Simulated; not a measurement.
## Single-point calculation of CH3SSbSe

CH3SSbSe, computed with RKS PBE0-d3bj/def2-TZVPD.

The geometry comes from this level: PBE0-D4/def2-TZVP. Figures and captions count atoms from 1; the log counts them from 0 in places.

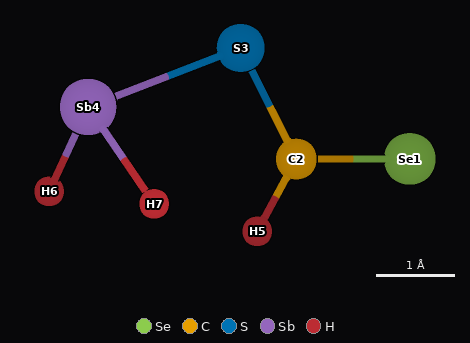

The structure as given in the input (ball-and-stick view, seen at a tilt; atoms are numbered from 1 in the order of the input). Sticks mark near contacts. Bond lengths as drawn: C–H 1.09 Å, C–S 1.71 Å, C–Se 1.76 Å, H–Sb 1.71 Å and S–Sb 2.45 Å.

### Input file
```yaml
crystal:
  periodic: [false, false, false]
  atoms:
    - {symbol: Se, position_ang: [-1.357518, 1.466473, -2.299373]}
    - {symbol: C, position_ang: [-0.564364, 0.601841, -0.985223]}
    - {symbol: S, position_ang: [-0.735788, 1.043740, 0.662401]}
    - {symbol: Sb, position_ang: [0.632480, -0.574455, 1.900099]}
    - {symbol: H, position_ang: [0.071679, -0.258366, -1.185461]}
    - {symbol: H, position_ang: [0.046125, -1.917851, 1.019289]}
    - {symbol: H, position_ang: [1.968585, -0.429381, 0.842666]}
basis:
  gaussian: {orbitals: def2-TZVPD}
hamiltonian: {xc: {name: PBE0}, dispersion: d3bj}
scf: {lower_state_search: full}
output: {forces: true}
```

Machine: 4 threads of AMD EPYC, 23 GiB of memory available, shared host.

Launch command:
```bash
dft run in.yaml --threads 4 --pin off --events-out ev --progress --plain --max-ram 10444MiB
```

### The program's output
```
Functional definition: PBE0
  name "PBE0"
  cite "Adamo & Barone, J. Chem. Phys. 110, 6158 (1999) doi:10.1063/1.478522"
  cite "Perdew, Burke & Ernzerhof, Phys. Rev. Lett. 77, 3865 (1996) doi:10.1103/PhysRevLett.77.3865"
  parent pbe
  parameter a = 0.25
  parameter kappa = 0.804
  parameter beta = 0.06672455060314922
  exchange = (1 - a)*pbe_x(kappa = kappa, mu = beta*pi^2/3) + a*exact_x
  correlation = pbe_c(beta = beta)
1578 factors; their error is unknown
mean field evaluation 1: about -83792.2236 eV, gradient 3.8e1 eV
mean field evaluation 2: about -83783.2744 eV, gradient 6.6e1 eV
mean field evaluation 4: about -83795.5947 eV, gradient 6.1e0 eV
mean field evaluation 8: about -83796.1770 eV, gradient 5.7e-1 eV
mean field evaluation 16: about -83796.1773 eV, gradient 3.1e-5 eV
mean field -83796.17729270 eV, -3079.4527164177 hartree, gradient 3.1e-5 eV, S^2 0.000000; 0 other end points of the search recorded, 0 dependent functions left out
the calculation of the forces begins
reference -83796.17733895 eV, -3079.4527181172 hartree; 41, 41 occupied and 182, 182 virtual orbitals, 1578 factors
Total energy: -83796.39450536 eV, -3079.4606988356 hartree
Atom 0 at    -1.357518     1.466473    -2.299373 Å, force    -0.006980     0.006747    -0.015499 eV/Å
Atom 1 at    -0.564364     0.601841    -0.985223 Å, force     0.005868    -0.005761     0.014444 eV/Å
Atom 2 at    -0.735788     1.043740     0.662401 Å, force    -0.001495     0.000960    -0.003705 eV/Å
Atom 3 at     0.632480    -0.574455     1.900099 Å, force     0.005882    -0.006372     0.011223 eV/Å
Atom 4 at     0.071679    -0.258366    -1.185461 Å, force     0.000612     0.000454    -0.000765 eV/Å
Atom 5 at     0.046125    -1.917851     1.019289 Å, force    -0.002167     0.002140    -0.002407 eV/Å
Atom 6 at     1.968585    -0.429381     0.842666 Å, force    -0.001720     0.001832    -0.003291 eV/Å
Dipole moment:     0.397526    -0.444939     0.561796 e Å
```

### Results in brief

- outcome: converged
- total energy: −83796.3945 eV
- mean-field energy: −83796.1773 eV
- dispersion energy: −0.2172 eV
- SCF solution under orbital rotations: stable
- largest force (length of the vector): 0.018 eV/Å
- dipole moment: 3.94 D
- wall time: 4.7 s (CPU time 17 s)
- peak memory: 0.8 GiB
